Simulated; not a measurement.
# CrSBr: relaxing cell and atoms and phonons

The task, for CrSBr: 2 runs in a chain (relaxing cell and atoms and phonons).

Computed with an electronic-structure code (DFT PBEsol+D3(BJ), scalar-relativistic, plane waves, PAW, unless a step's input says otherwise).

### Step 1. The system as given

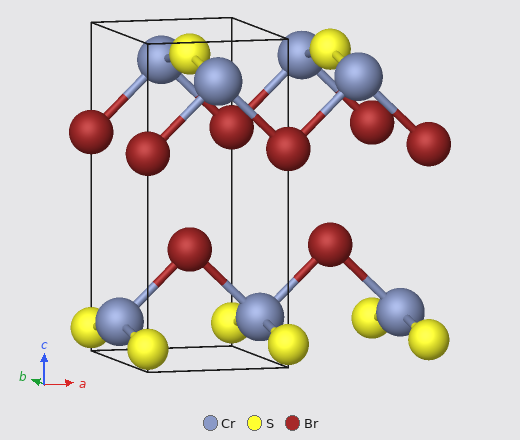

The starting structure, seen slightly off an axis (chromium light blue, sulfur yellow, bromine red). 2×1×1 cells are drawn. Atoms on the faces are drawn again on the opposite ones.

As a file:

```cif
data_structure
_symmetry_space_group_name_H-M 'P 1'
_symmetry_Int_Tables_number 1
_cell_length_a 3.5107
_cell_length_b 4.7462
_cell_length_c 7.9162
_cell_angle_alpha 90.000
_cell_angle_beta 90.000
_cell_angle_gamma 90.000
_cell_volume 131.90
loop_
_atom_site_label
_atom_site_type_symbol
_atom_site_fract_x
_atom_site_fract_y
_atom_site_fract_z
_atom_site_occupancy
Cr1 Cr 0.50000 0.00000 0.87874 1
Cr2 Cr 0.00000 0.50000 0.12126 1
S1 S 0.50000 0.50000 0.92950 1
S2 S 0.00000 0.00000 0.07050 1
Br1 Br 0.00000 0.00000 0.66596 1
Br2 Br 0.50000 0.50000 0.33404 1
```

The structure rests on an entry of the Materials Project (structure only); cell or positions may have been set otherwise for this series.

### Step 2. Relaxing cell and atoms: CrSBr, total moment held at 6 μB

Contents of input.yaml:

```yaml
crystal:
  lattice:
    - [3.51069, 0.0, 0.0]
    - [0.0, 4.74623, 0.0]
    - [0.0, 0.0, 7.9162]
  atoms:
    - { symbol: Cr, position: [0.5, 0.0, 0.8787434], spin: 3.0 }
    - { symbol: Cr, position: [0.0, 0.5, 0.1212566], spin: 3.0 }
    - { symbol: S, position: [0.5, 0.5, 0.92950143] }
    - { symbol: S, position: [0.0, 0.0, 0.07049857] }
    - { symbol: Br, position: [0.0, 0.0, 0.66595786] }
    - { symbol: Br, position: [0.5, 0.5, 0.33404214] }
magnetization:
  spin_polarized: true
  initial_magnetization: 6
  spin_locking: { lock_magnetization: hard }
scf:
  occupations: { method: fixed }
output:
  forces: true
  stress: true
  populations: true
  write_density: true
  write_potential: true
  elf: true
  volumetric_format: npy
hamiltonian:
  dispersion: d3bj
  xc: pbesol
relax:
  f_tol: 0.004
  cell: { stress_tol: 0.03 }
kpoints:
  mp_grid: { grid: [8, 6, 4] }
```

On the command line:

```
> dft run input.yaml --threads 4 --pin off --max-ram 10240MiB --backend cpu --events-out ev --progress --plain --runs-dir out
```

Output:

```text
Warning: RAYON_NUM_THREADS=4 ignored (pool sized by the plan → 4); use --threads N
Engine: dft, x86_64-unknown-linux-gnu
Pseudopotentials: kind: paw
Pseudopotential: Cr, paw, valence charge 14, recommended cutoff 420 eV (normal), Cr.paw
Pseudopotential: S, paw, valence charge 6, recommended cutoff 420 eV (normal), S.paw
Pseudopotential: Br, paw, valence charge 7, recommended cutoff 420 eV (normal), Br.paw
Functional definition: PBEsol
  exchange = pbesol_x
  correlation = pbesol_c
Crystal: 6 atoms, lattice volume = 131.904 Å³
Basis set: ecut = 420 eV, 2579 PW (Γ), exchange–correlation on 48×64×108 points (8 copies of the dense FFT grid, shifted against one another)
Bands: 36, of which v1, the nominal top of the filled ones, is band 27 counted from 1 (26 counted from 0)
Symmetry: 8 space group operations
Space group: Pmmn (ITA 59), of the structure as read, at distance tolerance 5.1e-5 Å
Magnetic group: BNS 59.405 (UNI 503), of the structure as read, at distance tolerance 5.1e-5 Å
k-points: 60 of 192
Non-local potential: Cr, projectors of the file, l = 0: 3, l = 1: 2, l = 2: 3, l = 3: 1
Non-local potential: S, projectors of the file, l = 0: 2, l = 1: 2, l = 2: 2
Non-local potential: Br, projectors of the file, l = 0: 2, l = 1: 2, l = 2: 2
PAW form: soft (Blöchl's): semilocal exchange-correlation on the pseudo side does not see the compensation charge
PAW frozen core: Cr, regenerated for the run's functional, and the local potential with it (the file was generated under x = pbe(κ = 0.804, μ = 0.2195149727645171), c = pbe(β = 0.06672455060314922))
PAW frozen core: S, regenerated for the run's functional, and the local potential with it (the file was generated under x = pbe(κ = 0.804, μ = 0.2195149727645171), c = pbe(β = 0.06672455060314922))
PAW frozen core: Br, regenerated for the run's functional, and the local potential with it (the file was generated under x = pbe(κ = 0.804, μ = 0.2195149727645171), c = pbe(β = 0.06672455060314922))
PAW one-centre angular grid: Cr, 590 points (default); XC on 64 Gauss nodes
PAW one-centre angular grid: S, 110 points (default); XC on 64 Gauss nodes
PAW one-centre angular grid: Br, 110 points (default); XC on 64 Gauss nodes
Initial density: superposition of atomic densities (chi_scale 0.1, normalization cell, long waves kept (reshape's long-wave potential 0.74 eV rms))
Starting moments: Σ|m| = 6 μB on 2 of 6 sites
Initial wavefunctions: pseudopotential atomic-orbital guess
Functional: x = pbesol(κ = 0.804, μ = 0.12345679012345678), c = pbesol(β = 0.046)
SCF iter   1: F=—  HF=-13953.064717 eV  |F-HF|=—  |Δ(HF+E_count)|=         —  Δρ=5.54e-2 (↑4.66e-2 ↓5.54e-2)  dr2=6.60e1  dr2_m=3.52e-1  M=6.000 μB ∫|m|=6.271 μB  β_m=0.30  ethr=3.10e-3  ⟨swp⟩=5.2  Hψ=17411  notcnv=0  defer=380
preconditioner: auto → Resta (q_TF=auto, 2.351 Å⁻¹)  ε∞=6.7  [insulator: Δε(μ)=0.005 eV  Ē_g=8.350 eV  n_scr=24 (ndim 8)  ℏωp=19.9 eV  f_vac=0.068  ε∞_Penn≈6.7]
spin=Collinear: Resta preconditioning applied to the charge; magnetization (m = ρ↑ − ρ↓) channel mixes plain (no charge-response kernel on spin).
SCF iter   2: F=—  HF=-13948.490209 eV  |F-HF|=—  |Δ(HF+E_count)|=    4.57e0  Δρ=5.42e-2 (↑5.42e-2 ↓2.21e-2)  dr2=8.92e0  dr2_m=6.37e-1  M=6.000 μB ∫|m|=6.226 μB  β_m=0.31  ethr=3.10e-3  ⟨swp⟩=3.5  Hψ=10334  notcnv=0  defer=780
SCF iter   3: F=—  HF=-13947.322694 eV  |F-HF|=—  |Δ(HF+E_count)|=    1.17e0  Δρ=1.74e-2 (↑1.74e-2 ↓1.32e-2)  dr2=2.82e0  dr2_m=1.47e-1  M=6.000 μB ∫|m|=6.382 μB  β_m=0.37  ethr=3.10e-3  ⟨swp⟩=2.5  Hψ=9179  notcnv=0  defer=538
SCF iter   4: F=—  HF=-13947.075626 eV  |F-HF|=—  |Δ(HF+E_count)|=   2.47e-1  Δρ=8.66e-3 (↑8.66e-3 ↓7.18e-3)  dr2=6.33e-1  dr2_m=2.65e-2  M=6.000 μB ∫|m|=6.463 μB  β_m=0.55  ethr=3.10e-3  ⟨swp⟩=2.3  Hψ=6561  notcnv=0  defer=495
SCF iter   5: F=—  HF=-13947.004450 eV  |F-HF|=—  |Δ(HF+E_count)|=   7.12e-2  Δρ=3.09e-3 (↑3.08e-3 ↓3.09e-3)  dr2=6.30e-2  dr2_m=5.39e-4  M=6.000 μB ∫|m|=6.478 μB  β_m=0.78  ethr=1.17e-3  ⟨swp⟩=2.2  Hψ=6499  notcnv=0  defer=760
SCF iter   6: F=—  HF=-13947.004352 eV  |F-HF|=—  |Δ(HF+E_count)|=   9.72e-5  Δρ=2.26e-3 (↑2.26e-3 ↓1.47e-3)  dr2=2.39e-2  dr2_m=2.67e-4  M=6.000 μB ∫|m|=6.508 μB  β_m=0.80  ethr=1.17e-4  ⟨swp⟩=2.4  Hψ=7041  notcnv=0  defer=814
SCF iter   7: F=—  HF=-13947.003689 eV  |F-HF|=—  |Δ(HF+E_count)|=   6.63e-4  Δρ=8.69e-4 (↑8.69e-4 ↓6.02e-4)  dr2=3.94e-3  dr2_m=3.25e-5  M=6.000 μB ∫|m|=6.504 μB  β_m=0.89  ethr=4.43e-5  ⟨swp⟩=2.1  Hψ=4734  notcnv=0  defer=834
SCF iter   8: F=—  HF=-13947.004110 eV  |F-HF|=—  |Δ(HF+E_count)|=   4.21e-4  Δρ=1.04e-4 (↑9.40e-5 ↓1.04e-4)  dr2=1.39e-4  dr2_m=3.27e-6  M=6.000 μB ∫|m|=6.500 μB  β_m=0.95  ethr=7.29e-6  ⟨swp⟩=2.4  Hψ=6106  notcnv=0  defer=839
SCF iter   9: F=—  HF=-13947.004209 eV  |F-HF|=—  |Δ(HF+E_count)|=   9.85e-5  Δρ=7.32e-5 (↑7.32e-5 ↓6.93e-5)  dr2=5.75e-5  dr2_m=3.35e-7  M=6.000 μB ∫|m|=6.500 μB  β_m=0.97  ethr=2.57e-7  ⟨swp⟩=2.0  Hψ=5914  notcnv=0  defer=284
SCF iter  10: F=—  HF=-13947.004209 eV  |F-HF|=—  |Δ(HF+E_count)|=   2.57e-7  Δρ=1.29e-5 (↑1.29e-5 ↓8.78e-6)  dr2=1.45e-6  dr2_m=3.37e-8  M=6.000 μB ∫|m|=6.500 μB  β_m=0.99  ethr=1.06e-7  ⟨swp⟩=2.1  Hψ=5716  notcnv=0  defer=241
SCF iter  11: F=—  HF=-13947.004209 eV  |F-HF|=—  |Δ(HF+E_count)|=   4.18e-8  Δρ=5.91e-6 (↑5.91e-6 ↓5.76e-6)  dr2=2.06e-7  dr2_m=1.13e-9  M=6.000 μB ∫|m|=6.500 μB  β_m=0.99  ethr=2.69e-9  ⟨swp⟩=2.0  Hψ=6223  notcnv=0  defer=242
SCF iter  12: F=-13947.004209 eV  HF=-13947.004209 eV  |F-HF|=1.99e-9  |Δ(HF+E_count)|=   1.44e-8  Δρ=8.45e-7 (↑7.81e-7 ↓8.45e-7)  dr2=4.55e-9  dr2_m=7.99e-11  M=6.000 μB ∫|m|=6.500 μB  ethr=1.85e-10  ⟨swp⟩=9.1  Hψ=26569  notcnv=0
WARN: dispersion: an atom stands within reach of a switch of its C6 between two reference coordination numbers of its element: through that C6 alone, e_disp changes by 0.025 eV or more while the distances to its neighbours run over a stretch of 0.05 Å that contains this geometry (sites counted from 0 in the run's list of atoms or, in a supercell that it derives, in that cell's: here a list of 6) — site 0 (Cr): coordination number 6.231 (about 6.07 to 6.39 with every neighbour 0.05 Å farther or nearer), switch near 6.223 between the references 10.619 (weight 0.64) and 1.827 (weight 0.36), e_disp changing by some 0.17 eV; site 1 (Cr): coordination number 6.231 (about 6.07 to 6.39 with every neighbour 0.05 Å farther or nearer), switch near 6.223 between the references 10.619 (weight 0.64) and 1.827 (weight 0.36), e_disp changing by some 0.17 eV; some 0.35 eV in sum. This is how the published method behaves, and the energy and the forces stay consistent. Where you compare this geometry's total energy with another's, compare their components.e_disp too, and, where the geometries are yours to choose, keep both on one side of the switch, which a site's coordination number tells: a relaxation that ends in reach of it can search the other side under relax.adjacent_minimum: search, except where no move that the cell, the constraints and the symmetry allow carries the atom there
SCF 1 converged in 12 iterations: F = -13947.004209 eV  dr2 = 4.55e-9
relax step   1: F+E_penalty+E_count = -13947.00420862 eV  Δ(F+E_penalty+E_count) = +0.000e0 eV  max|allowed force component| = 3.285e0 eV/Å  Δτ_max = 0.0000 Å  P = +21.833 GPa  Ω = 131.904 Å³  (12 SCF iters, dr2 threshold 1.00e-7 eV, accepted)
[... from here on, the SCF cycles and remarks between the steps are left out, and one step in 2 is shown ...]
relax step   2: F+E_penalty+E_count = -13946.59891008 eV  Δ(F+E_penalty+E_count) = +4.053e-1 eV  max|allowed force component| = 1.313e0 eV/Å  Δτ_max = 0.1521 Å  P = -8.055 GPa  Ω = 146.841 Å³  energy of the carried Pulay correction = -2.778e-3 eV  (9 SCF iters, dr2 threshold 6.00e-7 eV, rejected (line search))
relax step   4: F+E_penalty+E_count = -13947.17657995 eV  Δ(F+E_penalty+E_count) = -1.109e-1 eV  max|allowed force component| = 4.168e-1 eV/Å  Δτ_max = 0.0229 Å  P = -4.956 GPa  Ω = 137.203 Å³  energy of the carried Pulay correction = -1.021e-3 eV  (7 SCF iters, dr2 threshold 6.00e-7 eV, accepted)
relax step   6: F+E_penalty+E_count = -13947.28085029 eV  Δ(F+E_penalty+E_count) = +5.431e-3 eV  max|allowed force component| = 3.391e-1 eV/Å  Δτ_max = 0.0439 Å  P = -4.627 GPa  Ω = 129.921 Å³  energy of the carried Pulay correction = +3.926e-4 eV  (7 SCF iters, dr2 threshold 6.00e-7 eV, rejected (line search))
relax step   8: F+E_penalty+E_count = -13947.35034504 eV  Δ(F+E_penalty+E_count) = -1.877e-2 eV  max|allowed force component| = 2.578e-1 eV/Å  Δτ_max = 0.0070 Å  P = -3.345 GPa  Ω = 127.153 Å³  energy of the carried Pulay correction = +9.507e-4 eV  (6 SCF iters, dr2 threshold 6.00e-7 eV, accepted)
relax step  10: F+E_penalty+E_count = -13947.37303032 eV  Δ(F+E_penalty+E_count) = -3.362e-3 eV  max|allowed force component| = 2.787e-1 eV/Å  Δτ_max = 0.0204 Å  P = -2.176 GPa  Ω = 125.351 Å³  energy of the carried Pulay correction = +1.321e-3 eV  (7 SCF iters, dr2 threshold 6.00e-7 eV, accepted)
relax step  12: F+E_penalty+E_count = -13947.37932556 eV  Δ(F+E_penalty+E_count) = -5.897e-4 eV  max|allowed force component| = 1.982e-1 eV/Å  Δτ_max = 0.0043 Å  P = +1.782 GPa  Ω = 123.846 Å³  energy of the carried Pulay correction = +1.633e-3 eV  (6 SCF iters, dr2 threshold 6.00e-7 eV, accepted)
relax step  14: F+E_penalty+E_count = -13947.38091049 eV  Δ(F+E_penalty+E_count) = -1.428e-4 eV  max|allowed force component| = 1.934e-2 eV/Å  Δτ_max = 0.0008 Å  P = -0.069 GPa  Ω = 124.335 Å³  energy of the carried Pulay correction = +1.532e-3 eV  (4 SCF iters, dr2 threshold 4.24e-7 eV, accepted)
relax step  16: F+E_penalty+E_count = -13947.38095960 eV  Δ(F+E_penalty+E_count) = -1.324e-5 eV  max|allowed force component| = 1.743e-2 eV/Å  Δτ_max = 0.0006 Å  P = +0.075 GPa  Ω = 124.358 Å³  energy of the carried Pulay correction = +1.527e-3 eV  (4 SCF iters, dr2 threshold 3.20e-8 eV, accepted)
relax step  18: F+E_penalty+E_count = -13947.38098303 eV  Δ(F+E_penalty+E_count) = -8.113e-6 eV  max|allowed force component| = 8.491e-3 eV/Å  Δτ_max = 0.0005 Å  P = -0.005 GPa  Ω = 124.368 Å³  energy of the carried Pulay correction = +1.524e-3 eV  (5 SCF iters, dr2 threshold 8.68e-9 eV, accepted)
relax step  20: F+E_penalty+E_count = -13947.38099988 eV  Δ(F+E_penalty+E_count) = -6.223e-6 eV  max|allowed force component| = 1.467e-3 eV/Å  Δτ_max = 0.0004 Å  P = -0.022 GPa  Ω = 124.316 Å³  energy of the carried Pulay correction = +1.535e-3 eV  (5 SCF iters, dr2 threshold 2.81e-9 eV, accepted)
relax step  22: F+E_penalty+E_count = -13947.37981363 eV  Δ(F+E_penalty+E_count) = +1.193e-3 eV  max|allowed force component| = 3.201e-3 eV/Å  Δτ_max = 0.0000 Å  P = +0.017 GPa  Ω = 124.293 Å³  stress off target by 2.74e-2 GPa  SCF on the basis re-selected at this cell (its energy is not comparable with the rows above)  (6 SCF iters)
[... 1 line left out ...]
SCF converged after 6 iterations
Stability checked in part: among states of this total moment the steps that led to this state did not find it unstable. No probe was made; neither looks for a lower state of another moment (fixed_total_moment; see scf.lower_state_search)
Magnetization: 6.0000 μB (30.0000 up, 24.0000 down)
Absolute magnetization: 6.5626 μB (∫|ρ↑−ρ↓|, with the PAW one-centre terms)
Spin contamination: 0.1150 ħ² per cell (⟨S²⟩ above its minimum at these occupations)
Per-site moments (μB) at R_I (Å): [(2.661675690000524, 0.9787902872775547), (2.661675690000525, 0.9787902872775547), (-0.08417574426330489, 0.9787902872775547), (-0.08417574426330489, 0.9787902872775547), (0.016956850888295055, 1.0214403322623133), (0.016956850888295034, 1.0214403322623131)]
Free energy (F): -13947.379814 eV
Harris-Foulkes:  -13947.379814 eV  (|F-HF|=1.46e-11)
Internal energy: -13947.379814 eV  (E = F + TS)
E sigma→0 (E₀):  -13947.379814 eV
Fermi energy:    7.475082 (↑ 7.475082, ↓ 6.571703) eV
--- Per-component energies (eV) ---
  E_band       = -606.098026
  E_kinetic    = 1165.266708
  E_local      = -5821.064928  (includes V_loc(G=0)·N_el)
  E_nonlocal   = 365.063081
  E_hartree    = 2467.971773
  E_xc         = -990.993063
  E_vxc        = -735.547912  (∫ρ·V_xc dr)
  E_paw        = -7912.825541  (= ΣΔE_a)
  E_vpaw       = -515.759475  (= ΣTr[D̂ρ^β])
  E_aug_tail   = 0.000733  (compensation charges beyond the density's cutoff)
  E_ewald      = -3219.508787
  E_disp       = -1.918229  (pairwise vdW)
  E_core_change = 0.628438  (= ΣΔE_core)
  E_smearing   = -0.000000  (= −TS)
  E_closure    = -0.000000  (closes the sum)
  Σ components = -13947.379814   (vs F -13947.379814, Δ=0.00e0)
--- Forces (eV/Å), atoms counted from 1 ---
  atom   1  Cr     0.00000000     0.00000000    -0.00320127
  atom   2  Cr     0.00000000     0.00000000     0.00320127
  atom   3  S      0.00000000     0.00000000    -0.00088879
  atom   4  S      0.00000000     0.00000000     0.00088879
  atom   5  Br     0.00000000     0.00000000    -0.00063621
  atom   6  Br     0.00000000     0.00000000     0.00063621
  max |Σ_I F_I| component: 1.08e-19 eV/Å
--- Stress (GPa, compression-positive) ---
        0.027385       0.000000       0.000000
        0.000000       0.007766       0.000000
        0.000000       0.000000       0.015051
  P = ⅓ Tr σ = 0.0167 GPa (0.167 kbar)
--- Band table (eV; the first three rows and the last of 120) ---
[... 4 lines left out ...]
--- Relaxed structure (21 steps of the walk, 19 accepted, 1 SCFs on fresh bases) ---
  F+E_penalty+E_count = -13947.37981363 eV   max|allowed force component| = 3.201e-3 eV/Å   (the final SCF, on the basis selected at the relaxed cell)
  cell:  # Å, volume = 124.2927 Å³
    - [3.514530956635894, 0.0, 0.0]
    - [0.0, 4.658364140115798, 0.0]
    - [0.0, 0.0, 7.591799096586971]
  atoms:
    - { symbol: Cr, position: [0.5, -6.934733846236709e-38, 0.8643120118425868] }
    - { symbol: Cr, position: [2.142930263071544e-37, 0.5, 0.13568798815741326] }
    - { symbol: S, position: [0.5, 0.5, 0.9256634307506617] }
    - { symbol: S, position: [2.142930263071544e-37, 1.8822849011213923e-37, 0.07433656924933832] }
    - { symbol: Br, position: [-2.7858093419930076e-36, -6.934733846236709e-38, 0.6345095471167772] }
    - { symbol: Br, position: [0.5, 0.5, 0.3654904528832227] }
--- Löwdin populations: 6 sites ---
  site symbol       q [e]    m [muB]
     0     Cr     13.3557     3.0355
     1     Cr     13.3557     3.0355
     2      S      6.2987    -0.1294
     3      S      6.2987    -0.1294
     4     Br      7.1802     0.0469
     5     Br      7.1802     0.0469
  spilling = 0.006130 (of n_electrons = 54.000000)
```

Run time: 2.8 min. Hardware: 4 threads of AMD EPYC 7R43 (Zen 3), shared host; peak memory 0.78 GiB.

The steps of the relaxation:

| step | energy from step 1 (eV/cell) | largest force component (eV/Å) | pressure (GPa) | volume (Å³) |
| --- | --- | --- | --- | --- |
| 1 | 0.0000 | 3.2846 | 21.83 | 131.90 |
| 2 | 0.4053 | 1.3130 | -8.05 | 146.84 |
| 3 | -0.0615 | 0.8005 | -5.25 | 139.54 |
| 4 | -0.1724 | 0.4168 | -4.96 | 137.20 |
| 5 | -0.2821 | 2.7935 | 17.97 | 125.18 |
| 6 | -0.2766 | 0.3391 | -4.63 | 129.92 |
| 7 | -0.3274 | 0.4110 | -3.84 | 127.87 |
| 8 | -0.3461 | 0.2578 | -3.34 | 127.15 |
| 9 | -0.3655 | 0.3858 | 4.64 | 122.59 |
| 10 | -0.3688 | 0.2787 | -2.18 | 125.35 |
| 11 | -0.3745 | 0.1966 | -1.28 | 124.67 |
| 12 | -0.3751 | 0.1982 | 1.78 | 123.85 |
| 13 | -0.3766 | 0.0588 | -0.35 | 124.36 |
| 14 | -0.3767 | 0.0193 | -0.07 | 124.33 |
| 15 | -0.3767 | 0.0207 | 0.07 | 124.34 |
| 16 | -0.3768 | 0.0174 | 0.07 | 124.36 |
| 17 | -0.3768 | 0.0118 | 0.02 | 124.38 |
| 18 | -0.3768 | 0.0085 | 0.00 | 124.37 |
| 19 | -0.3768 | 0.0031 | -0.01 | 124.34 |
| 20 | -0.3768 | 0.0015 | -0.02 | 124.32 |
| 21 | -0.3768 | 0.0032 | 0.02 | 124.29 |
| 22 | -0.3756 | 0.0032 | 0.02 | 124.29 |

Step 1 is the start. Step 22 repeats the geometry before it on a plane-wave basis chosen anew for that cell, so its energy need not be comparable with the rows above. Steps 2, 6 were tried and not accepted.

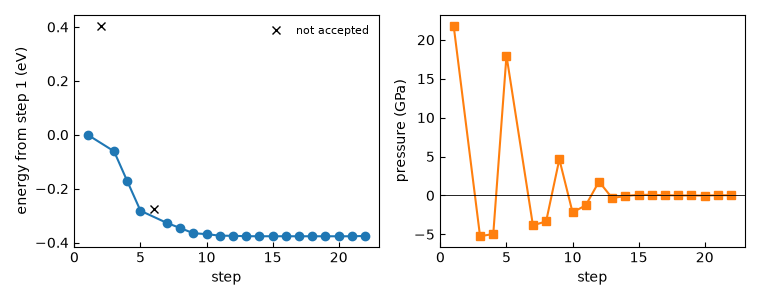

Energy and pressure along the relaxation.

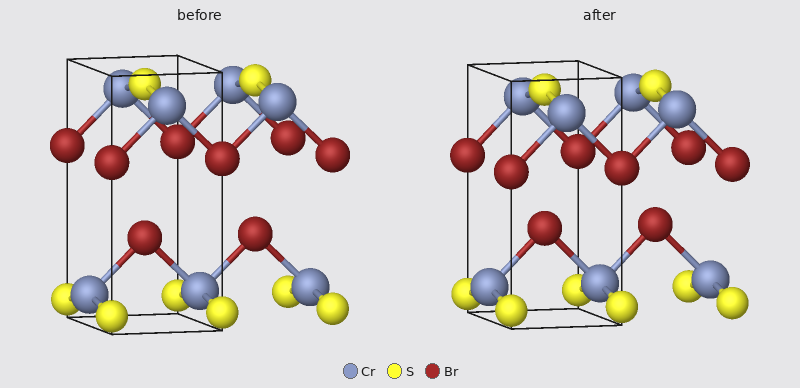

Before and after, at one scale.

|  | before | after | change |
| --- | --- | --- | --- |
| a (Å) | 3.511 | 3.515 | +0.1 % |
| b (Å) | 4.746 | 4.658 | -1.9 % |
| c (Å) | 7.916 | 7.592 | -4.1 % |
| volume (Å³/atom) | 21.98 | 20.72 | -5.8 % |
| shortest distance (Å) | 2.321 | 2.373 | +2.2 % |
| space group (0.01 Å) | Pmmn | Pmmn | same |

The run keeps the 8 symmetry operations of the start, so it could not have lowered the symmetry.

Per atom:

```
atom  moment in the atom's sphere (μB)  Löwdin electrons
 Cr1                              2.66             13.36
 Cr2                              2.66             13.36
  S3                             -0.08              6.30
  S4                             -0.08              6.30
 Br5                              0.02              7.18
 Br6                              0.02              7.18
```

The Löwdin counts miss 0.33 of the 54 electrons, which the atomic orbitals do not span, so they are no charges.

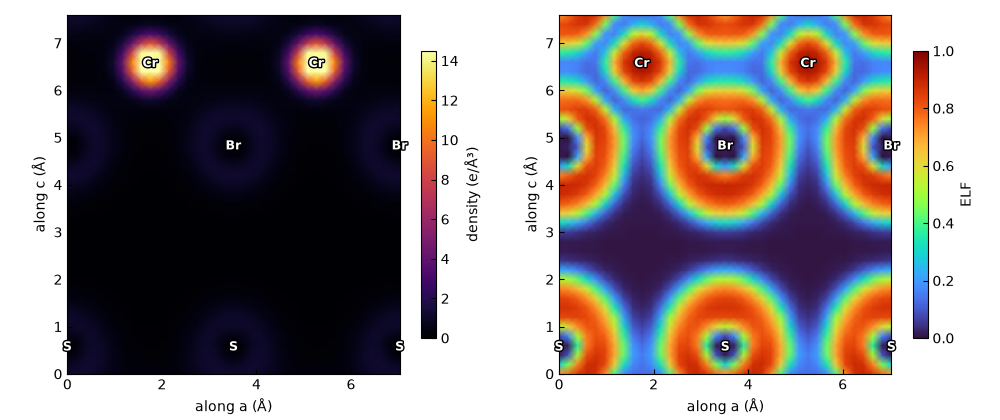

Density (left) and ELF (right) in a lattice plane of the grid's cell (edges 3.51 and 7.59 Å, at 0.000 of the third edge), which holds Cr and S and Br. Only atoms in the plane are labelled; the density scale stops at 14.49 e/Å³. Both are smooth fields of the valence electrons: close to the nuclei they are not physical.

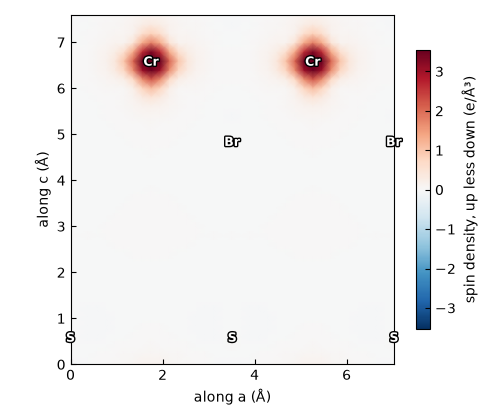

Spin density in a lattice plane of the grid's cell (edges 3.51 and 7.59 Å, at 0.000 of the third edge), which holds Cr and S and Br.

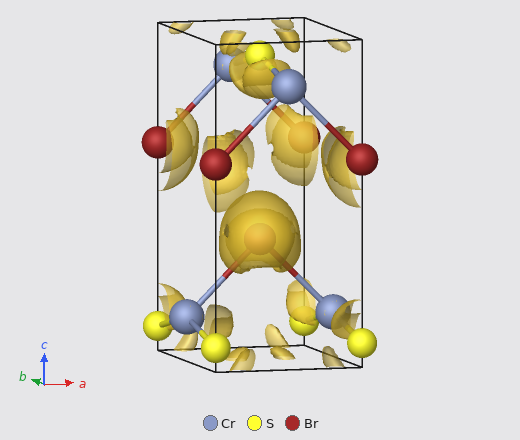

Surface of ELF = 0.85, drawn in one cell.

Maxima of ELF outside the ion cores: 0.91 beside Br, off the lines to its neighbours, 0.9 Å from Br; 0.91 beside S, off the lines to its neighbours, 0.9 Å from S; 0.90 on the S–Cr line, 0.8 Å from S.

(Continued in part 2 of 2.)
